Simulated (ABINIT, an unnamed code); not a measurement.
# How the form of the self-energy moves the gap of Ca2H6Ru (Fm-3m)

Aim: compare treatments of exchange, screening and correlation for the gap of Ca2H6Ru (Fm-3m).

Calculated with ABINIT 10.8.3; LDA and many-body steps on it, plane waves.

## Step 1: Starting point

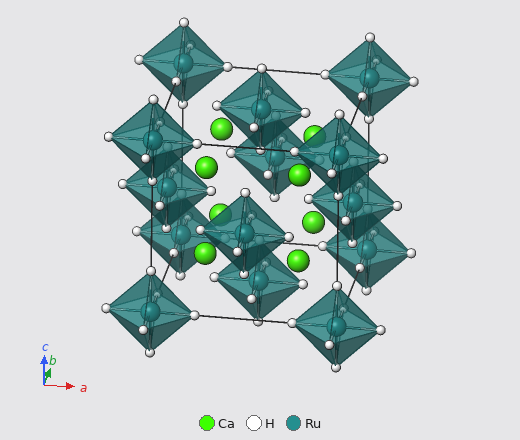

Start, viewed slightly off an axis; calcium green, hydrogen white, ruthenium teal. This picture shows the conventional cell, with its axes. Some periodic images of atoms are drawn too.

The cell and positions are those that the Materials Project relaxed with its own functionals (PBE, PBE+U or r2SCAN), kept fixed.

## Step 2: Empty states on the mesh, 2×2×2 mesh, 188 bands

This step: ABINIT 10.8.3; DFT, LDA, plane waves, norm-conserving pseudopotentials.

The sums over transitions need many empty states on a uniform mesh; this step solves for them.

Input file run.abi:

```
acell 3*1.0 Angstrom
rprim 
  -0.000000000000 3.596686060000 3.596686060000
  3.596686060000 -0.000000000000 3.596686060000
  3.596686060000 3.596686060000 -0.000000000000
ntypat 3
znucl 20 1 44
natom 9
typat 1 1 2 2 2 2 2 2 3
xred 
  0.750000000000 0.750000000000 0.750000000000
  0.250000000000 0.250000000000 0.250000000000
  0.762900690000 0.762900690000 0.237099310000
  0.237099310000 0.762900690000 0.237099310000
  0.762900690000 0.237099310000 0.237099310000
  0.237099310000 0.237099310000 0.762900690000
  0.762900690000 0.237099310000 0.762900690000
  0.237099310000 0.762900690000 0.762900690000
  0.000000000000 0.000000000000 0.000000000000
pp_dirpath "pseudos"
pseudos "Ca.upf, H.upf, Ru.upf"
ecut 40
ngkpt 2 2 2
nshiftk 1
shiftk 0 0 0
kptopt 1
chksymbreak 0
iscf -2
irdden 1
istwfk *1
nband 188
nbdbuf 16
tolwfr 1e-09
nstep 60
prtvol 0
indata_prefix "in"
outdata_prefix "out"
tmpdata_prefix "tmp"
```

Launch:

```bash
$ OMP_NUM_THREADS=1 mpirun -n 4 abinit run.abi > log
```

Numbers of over 12 decimals in the logs are rounded to 6 here.

Output:

```text
.Version 10.8.3 of ABINIT. v10.8.2 released Aug 2026.

 Symmetries : space group Fm -3 m (#225); Bravais cF (face-center cubic)
[... echo of the input left out ...]
== DATASET  1 ==================================================================
-   mpi_nproc: 4, omp_nthreads: 1 (-1 if OMP is not activated)
-    --> not optimal distribution: autoparal keyword recommended in input file <--

--- !DatasetInfo
iteration_state: {dtset: 1, }
dimensions: {natom: 9, nkpt: 3, mband: 188, nsppol: 1, nspinor: 1, nspden: 1, mpw: 7640, }
cutoff_energies: {ecut:  40.0, pawecutdg:  -1.0, }
[...]
2.70449    2.70449    2.70449    2.73020    2.73020    2.73020    2.75708    2.75708
   2.75708    2.89034    2.89035    2.89039    2.91299    2.91306    2.91310    2.94544
   2.94654    2.94906    2.95587    2.97328
 prteigrs : prtvol=0 or 1, do not print more k-points.

== END DATASET(S) ==============================================================
================================================================================

 -outvars: echo values of variables after computation  --------
            nband         188
             nkpt           3
          spgroup         225
 [... the other variables as echoed above ...]

 Calculation completed.
```

Wall time 72 s (4 MPI ranks of Intel Xeon Platinum 8488C (Sapphire Rapids), shared host); peak memory 0.47 GiB.

This step gave:

| Property | Result |
| --- | --- |
| gap | 2.299 eV |
| k of the valence top | 0.5, 0.5, 0 |
| k of the conduction bottom | 0.5, 0.5, 0 |
| least direct gap | 2.299 eV |
| k points computed | 3 |
| lowest point of the top converged band, above the valence top | 69.9969 eV |

On this mesh the gap is 2.299 eV.

The density comes from a self-consistent run that is not shown.

## Step 3: Screening, 2×2×2 mesh, 82 bands, screening to 114.3 eV

The RPA dielectric matrix is built and inverted for each q.

This step: RPA screening on LDA, plane waves, norm-conserving pseudopotentials.

Edit run.abi of step 2 so:

```diff
@@ -27,10 +27,11 @@
 chksymbreak 0
-iscf -2
-irdden 1
 istwfk *1
-nband 188
-nbdbuf 16
-tolwfr 1e-09
-nstep 60
-prtvol 0
+occopt 1
+irdwfk 1
+optdriver 3
+nband 82
+ecuteps 4.2
+inclvkb 2
+awtr 1
+symchi 1
 indata_prefix "in"
```

Output:

```text
.Version 10.8.3 of ABINIT. v10.8.2 released Aug 2026.

 Symmetries : space group Fm -3 m (#225); Bravais cF (face-center cubic)
[... echo of the input left out ...]
== DATASET  1 ==================================================================
-   mpi_nproc: 4, omp_nthreads: 1 (-1 if OMP is not activated)

--- !DatasetInfo
iteration_state: {dtset: 1, }
dimensions: {natom: 9, nkpt: 3, mband: 82, nsppol: 1, nspinor: 1, nspden: 1, mpw: 7640, }
cutoff_energies: {ecut:  40.0, pawecutdg:  -1.0, }
electrons: {nelect:   4.20000000E+01, charge:   0.00000000E+00, occopt:   1.00000000E+00, tsmear:   1.00000000E-02, }

 SCREENING: Calculation of the susceptibility and dielectric matrices

 Based on a program developped by R.W. Godby, V. Olevano, G. Onida, and L. Reining.
 Incorporated in ABINIT by V. Olevano, G.-M. Rignanese, and M. Torrent.
.Using double precision arithmetic ; gwpc =  8

[... cell and pseudopotentials left out ...]
--------------------------------------------------------------------------------

 ==== K-mesh for the wavefunctions ====
 Number of points in the irreducible wedge :     3
[... list of points left out ...]
 Together with 48 symmetry operations and time-reversal symmetry
 yields     8 points in the full Brillouin Zone.

 ==== Q-mesh for the screening function ====
 Number of points in the irreducible wedge :     3
[... list of points left out ...]
 Together with 48 symmetry operations and time-reversal symmetry
 yields     8 points in the full Brillouin Zone.

 setmesh: FFT mesh size selected  =    36x   36x   36
          total number of points  =        46656

 vcoul_init : cutoff-mode = AUXILIARY_FUNCTION
 q-points for optical limit:   1
     1)      0.000010    0.000020    0.000030

- screening: taking advantage of time-reversal symmetry
- Maximum band index for partially occupied states nbvw = 21
- Remaining bands to be divided among processors   nbcw = 61
- Number of bands treated by each node ~15

 Number of electrons calculated from density =   42.0000; Expected =   42.0000
 average of density, n =  0.066883
 r_s =    1.5283
 omega_plasma =   24.9467 [eV]

 calculating chi0 at frequencies [eV] :
  1    0.000000E+00    0.000000E+00
  2    0.000000E+00    2.494670E+01

--------------------------------------------------------------------------------
  q-point number  1        q = ( 0.000000, 0.000000, 0.000000) [r.l.u.]
--------------------------------------------------------------------------------
[... chi0 elements left out ...]
 For q-point:  0.000010 0.000020 0.000030
  dielectric constant =   5.0964
  dielectric constant without local fields =   6.1056

  Average fulfillment of the sum rule on Im[epsilon] for q-point    1 :     50.73  [%]
[... wings left out ...]
  q-point number  2        q = ( 0.500000, 0.000000, 0.000000) [r.l.u.]
--------------------------------------------------------------------------------
[... chi0 elements left out ...]
  Average fulfillment of the sum rule on Im[epsilon] for q-point    2 :     58.46  [%]

 [... 1 further q-points ...]
```

The job ended after 11 s (4 MPI ranks; peak memory 0.95 GiB).

This step gave:

| Quantity | Value |
| --- | --- |
| ε∞ with local fields, on this mesh, along the program's q direction | 5.096 |
| the same without local fields | 6.106 |
| plasma frequency | 24.95 eV |
| plane waves in the screening matrix | 259 |

Local fields lower ε∞ by 17 %. On a Γ-centred mesh this coarse the value itself is usually too large, while a short band sum pulls it down.

## Step 4: G0W0, Godby-Needs plasmon pole

The self-energy is evaluated for the states that the input lists, and the levels follow from it, in one-shot runs by the linearised quasiparticle equation.

This step: G0W0 on LDA, plane waves, norm-conserving pseudopotentials.

Edit run.abi of step 3 so:

```diff
@@ -30,8 +30,17 @@
 irdwfk 1
-optdriver 3
+optdriver 4
 nband 82
+gwcalctyp 0
+ecutsigx 40
+symsigma 1
+nkptgw 2
+kptgw 
+  0.5000000000 0.5000000000 0.0000000000
+  0.0000000000 0.0000000000 0.0000000000
+bdgw 
+  20 23
+  19 23
 ecuteps 4.2
-inclvkb 2
-awtr 1
-symchi 1
+irdscr 1
+ppmodel 1
 indata_prefix "in"
```

Output:

```text
.Version 10.8.3 of ABINIT. v10.8.2 released Aug 2026.

 Symmetries : space group Fm -3 m (#225); Bravais cF (face-center cubic)
[... echo of the input left out ...]
== DATASET  1 ==================================================================
-   mpi_nproc: 4, omp_nthreads: 1 (-1 if OMP is not activated)

--- !DatasetInfo
iteration_state: {dtset: 1, }
dimensions: {natom: 9, nkpt: 3, mband: 82, nsppol: 1, nspinor: 1, nspden: 1, mpw: 7640, }
cutoff_energies: {ecut:  40.0, pawecutdg:  -1.0, }
electrons: {nelect:   4.20000000E+01, charge:   0.00000000E+00, occopt:   1.00000000E+00, tsmear:   1.00000000E-02, }

 SIGMA: Calculation of the GW corrections

 Based on a program developped by R.W. Godby, V. Olevano, G. Onida, and L. Reining.
 Incorporated in ABINIT by V. Olevano, G.-M. Rignanese, and M. Torrent.
.Using double precision arithmetic ; gwpc =  8

[... cell and pseudopotentials left out ...]
--------------------------------------------------------------------------------

 ==== K-mesh for the wavefunctions ====
 Number of points in the irreducible wedge :     3
[... list of points left out ...]
 Together with 48 symmetry operations and time-reversal symmetry
 yields     8 points in the full Brillouin Zone.

 ==== Q-mesh for screening function ====
 Number of points in the irreducible wedge :     3
[... list of points left out ...]
 Together with 48 symmetry operations and time-reversal symmetry
 yields     8 points in the full Brillouin Zone.

 vcoul_init : cutoff-mode = AUXILIARY_FUNCTION
 q-points for optical limit:   1
     1)      0.000010    0.000020    0.000030
 setmesh: FFT mesh size selected  =    60x   60x   60
          total number of points  =       216000

 Number of electrons calculated from density =   42.0000; Expected =   42.0000
 average of density, n =  0.066883
 r_s =    1.5283
 omega_plasma =   24.9467 [eV]

 === KS Band Gaps ===
  >>>> For spin  1
   Minimum direct gap =   2.2995 [eV], located at k-point      :   0.5000  0.5000  0.0000
   Fundamental gap    =   2.2995 [eV], Top of valence bands at :   0.5000  0.5000  0.0000
                                       Bottom of conduction at :   0.5000  0.5000  0.0000
 SIGMA fundamental parameters:
 PLASMON POLE MODEL  1
 number of plane-waves for SigmaX                 7631
 number of plane-waves for SigmaC and W            259
 number of plane-waves for wavefunctions          7631
 number of bands                                    82
 number of independent spin polarizations            1
 number of spinorial components                      1
 number of k-points in IBZ                           3
 number of q-points in IBZ                           3
 number of symmetry operations                      48
 number of k-points in BZ                            8
 number of q-points in BZ                            8
 number of frequencies for dSigma/dE                 9
 frequency step for dSigma/dE [eV]                0.25
 number of omega for Sigma on real axis              0
 max omega for Sigma on real axis  [eV]           0.00
 zcut for avoiding poles [eV]                     0.10

 EPSILON^-1 parameters (SCR file):
 dimension of the eps^-1 matrix on file            259
 dimension of the eps^-1 matrix used               259
 number of plane-waves for wavefunctions          7631
 number of bands                                    82
 number of q-points in IBZ                           3
 number of frequencies                               2
 number of real frequencies                          1
 number of imag frequencies                          1

 matrix elements of self-energy operator (all in [eV])

 Perturbative Calculation

--- !SelfEnergy_ee
iteration_state: {dtset: 1, }
kpoint     : [   0.500,    0.500,    0.000, ]
spin       : 1
KS_gap     :    2.300
QP_gap     :    3.533
Delta_QP_KS:    1.233
data: !SigmaeeData |
     Band     E0 <VxcDFT>   SigX SigC(E0)      Z dSigC/dE  Sig(E)    E-E0       E
       20   4.296 -18.712 -21.911   3.869   0.781  -0.281 -18.189   0.523   4.819
       21   4.296 -18.712 -21.911   3.869   0.781  -0.281 -18.189   0.523   4.819
       22   6.595 -15.238 -10.103  -2.984   0.816  -0.225 -13.482   1.756   8.351
       23   7.882 -12.575  -6.177  -3.826   0.826  -0.210 -10.449   2.126  10.008

--- !SelfEnergy_ee
iteration_state: {dtset: 1, }
kpoint     : [   0.000,    0.000,    0.000, ]
spin       : 1
KS_gap     :    4.198
QP_gap     :    6.061
Delta_QP_KS:    1.863
data: !SigmaeeData |
     Band     E0 <VxcDFT>   SigX SigC(E0)      Z dSigC/dE  Sig(E)    E-E0       E
       19   4.169 -18.325 -21.631   3.853   0.781  -0.281 -17.898   0.427   4.596
       20   4.169 -18.325 -21.631   3.853   0.781  -0.281 -17.898   0.427   4.596
       21   4.169 -18.325 -21.631   3.853   0.781  -0.281 -17.898   0.427   4.596
       22   8.367 -15.564  -8.951  -3.790   0.811  -0.233 -13.275   2.290  10.656
       23   8.367 -15.564  -8.951  -3.790   0.811  -0.233 -13.275   2.290  10.656

== END DATASET(S) ==============================================================
================================================================================

 -outvars: echo values of variables after computation  --------
           etotal      0.0000000000E+00
            nband          82
             nkpt           3
          spgroup         225
 [... the other variables as echoed above ...]

 Calculation completed.
```

The job ended after 6.3 s (4 MPI ranks; peak memory 0.96 GiB).

This step gave:

| Property | Result |
| --- | --- |
| G0W0 gap on the points computed | 3.532 eV |
| starting gap on the mesh | 2.299 eV |
| k of the valence top | 0.5, 0.5, 0 |
| k of the conduction bottom | 0.5, 0.5, 0 |
| Z at the valence top | 0.781 |
| Z at the conduction bottom | 0.816 |
| least direct G0W0 gap on the computed points | 3.532 eV |

The gap on the mesh goes from 2.30 eV to 3.53 eV, a correction of +1.23 eV.

## Step 5: G0W0, Hybertsen-Louie plasmon pole

Edit run.abi of step 4 so:

```diff
@@ -44,3 +44,3 @@
 irdscr 1
-ppmodel 1
+ppmodel 2
 indata_prefix "in"
```

Output:

```text
.Version 10.8.3 of ABINIT. v10.8.2 released Aug 2026.

 Symmetries : space group Fm -3 m (#225); Bravais cF (face-center cubic)
[... echo of the input left out ...]
== DATASET  1 ==================================================================
-   mpi_nproc: 4, omp_nthreads: 1 (-1 if OMP is not activated)

--- !DatasetInfo
iteration_state: {dtset: 1, }
dimensions: {natom: 9, nkpt: 3, mband: 82, nsppol: 1, nspinor: 1, nspden: 1, mpw: 7640, }
cutoff_energies: {ecut:  40.0, pawecutdg:  -1.0, }
electrons: {nelect:   4.20000000E+01, charge:   0.00000000E+00, occopt:   1.00000000E+00, tsmear:   1.00000000E-02, }

 SIGMA: Calculation of the GW corrections

 Based on a program developped by R.W. Godby, V. Olevano, G. Onida, and L. Reining.
 Incorporated in ABINIT by V. Olevano, G.-M. Rignanese, and M. Torrent.
.Using double precision arithmetic ; gwpc =  8

[... cell and pseudopotentials left out ...]
--------------------------------------------------------------------------------

 ==== K-mesh for the wavefunctions ====
 Number of points in the irreducible wedge :     3
[... list of points left out ...]
 Together with 48 symmetry operations and time-reversal symmetry
 yields     8 points in the full Brillouin Zone.

 ==== Q-mesh for screening function ====
 Number of points in the irreducible wedge :     3
[... list of points left out ...]
 Together with 48 symmetry operations and time-reversal symmetry
 yields     8 points in the full Brillouin Zone.

 vcoul_init : cutoff-mode = AUXILIARY_FUNCTION
 q-points for optical limit:   1
     1)      0.000010    0.000020    0.000030
 setmesh: FFT mesh size selected  =    60x   60x   60
          total number of points  =       216000

 Number of electrons calculated from density =   42.0000; Expected =   42.0000
[...]
number of omega for Sigma on real axis              0
 max omega for Sigma on real axis  [eV]           0.00
 zcut for avoiding poles [eV]                     0.10

 EPSILON^-1 parameters (SCR file):
 dimension of the eps^-1 matrix on file            259
 dimension of the eps^-1 matrix used               259
 number of plane-waves for wavefunctions          7631
 number of bands                                    82
 number of q-points in IBZ                           3
 number of frequencies                               2
 number of real frequencies                          1
 number of imag frequencies                          1

 matrix elements of self-energy operator (all in [eV])

 Perturbative Calculation

--- !SelfEnergy_ee
iteration_state: {dtset: 1, }
kpoint     : [   0.500,    0.500,    0.000, ]
spin       : 1
KS_gap     :    2.300
QP_gap     :    3.831
Delta_QP_KS:    1.532
data: !SigmaeeData |
     Band     E0 <VxcDFT>   SigX SigC(E0)      Z dSigC/dE  Sig(E)    E-E0       E
       20   4.296 -18.712 -21.911   3.633   0.849  -0.178 -18.343   0.369   4.664
       21   4.296 -18.712 -21.911   3.633   0.849  -0.178 -18.343   0.369   4.664
       22   6.595 -15.238 -10.103  -2.940   0.866  -0.155 -13.338   1.901   8.496
[...]
--- !SelfEnergy_ee
iteration_state: {dtset: 1, }
kpoint     : [   0.000,    0.000,    0.000, ]
spin       : 1
KS_gap     :    4.198
QP_gap     :    6.385
Delta_QP_KS:    2.187
data: !SigmaeeData |
     Band     E0 <VxcDFT>   SigX SigC(E0)      Z dSigC/dE  Sig(E)    E-E0       E
[...]
22   8.367 -15.564  -8.951  -3.777   0.864  -0.157 -13.113   2.451  10.818
       23   8.367 -15.564  -8.951  -3.777   0.864  -0.157 -13.113   2.451  10.818

== END DATASET(S) ==============================================================
================================================================================

 -outvars: echo values of variables after computation  --------
           etotal      0.0000000000E+00
            nband          82
             nkpt           3
          spgroup         225
 [... the other variables as echoed above ...]

 Calculation completed.
```

Run time: 6.4 s. Hardware: 4 MPI ranks; peak memory 0.92 GiB; 25 s of CPU time.

Numbers from this step:

- G0W0 gap on the points computed: 3.832 eV
- starting gap on the mesh: 2.299 eV
- k of the valence top: 0.5, 0.5, 0
- k of the conduction bottom: 0.5, 0.5, 0
- Z at the valence top: 0.849
- Z at the conduction bottom: 0.866
- least direct G0W0 gap on the computed points: 3.832 eV

Against G0W0 in ABINIT (2×2×2 mesh, 82 bands, screening to 114.3 eV, Godby-Needs plasmon pole), the gap moves by +0.300 eV.

## Step 6: G0W0, Engel-Farid plasmon pole

Edit run.abi of step 5 so:

```diff
@@ -44,3 +44,3 @@
 irdscr 1
-ppmodel 2
+ppmodel 4
 indata_prefix "in"
```

Output:

```text
.Version 10.8.3 of ABINIT. v10.8.2 released Aug 2026.

 Symmetries : space group Fm -3 m (#225); Bravais cF (face-center cubic)
[... echo of the input left out ...]
== DATASET  1 ==================================================================
-   mpi_nproc: 4, omp_nthreads: 1 (-1 if OMP is not activated)

--- !DatasetInfo
iteration_state: {dtset: 1, }
dimensions: {natom: 9, nkpt: 3, mband: 82, nsppol: 1, nspinor: 1, nspden: 1, mpw: 7640, }
cutoff_energies: {ecut:  40.0, pawecutdg:  -1.0, }
[...]
Band     E0 <VxcDFT>   SigX SigC(E0)      Z dSigC/dE  Sig(E)    E-E0       E
[...]
22   8.367 -15.564  -8.951  -3.717   0.822  -0.216 -13.183   2.381  10.747
       23   8.367 -15.564  -8.951  -3.717   0.822  -0.216 -13.183   2.381  10.747

== END DATASET(S) ==============================================================
================================================================================

 -outvars: echo values of variables after computation  --------
           etotal      0.0000000000E+00
            nband          82
             nkpt           3
          spgroup         225
 [... the other variables as echoed above ...]

 Calculation completed.
```

Wall time 5.4 s (4 MPI ranks); peak memory 0.92 GiB; 21 s of CPU time.

Numbers from this step:

```
G0W0 gap on the points computed              : 3.566 eV
starting gap on the mesh                     : 2.299 eV
k of the valence top                         : 0.5, 0.5, 0
k of the conduction bottom                   : 0.5, 0.5, 0
least direct G0W0 gap on the computed points : 3.566 eV
```

Against G0W0 in ABINIT (2×2×2 mesh, 82 bands, screening to 114.3 eV, Godby-Needs plasmon pole), the gap moves by +0.034 eV.

[end of part 1 of 2]

[Paths, hosts, dates, memory and timing lines, banners, echoed tables and standing remarks are left out of the program output.]

[Logs are printed without paths, hosts, clocks, repeated set-up lines and the standing remarks that a program may print on its own settings, such as how far it seeks lower states.]

[Runs of the session that timed out or met a known fault of the program may be left out.]

[Hosts, paths, dates, database ids (printed as entryN), source tags and the programs' standing remarks are cut or masked in the printed files.]

[G0W0 gaps are taken among the corrected bands and points alone; a level outside them can change the order at an edge.]

[Where the unnamed code stands beside ABINIT at settings called matched, ABINIT's density can come from a denser mesh and the files from another edition; pairs whose starting gaps differed by over 0.03 eV were left out, so agreement reads better than it is.]
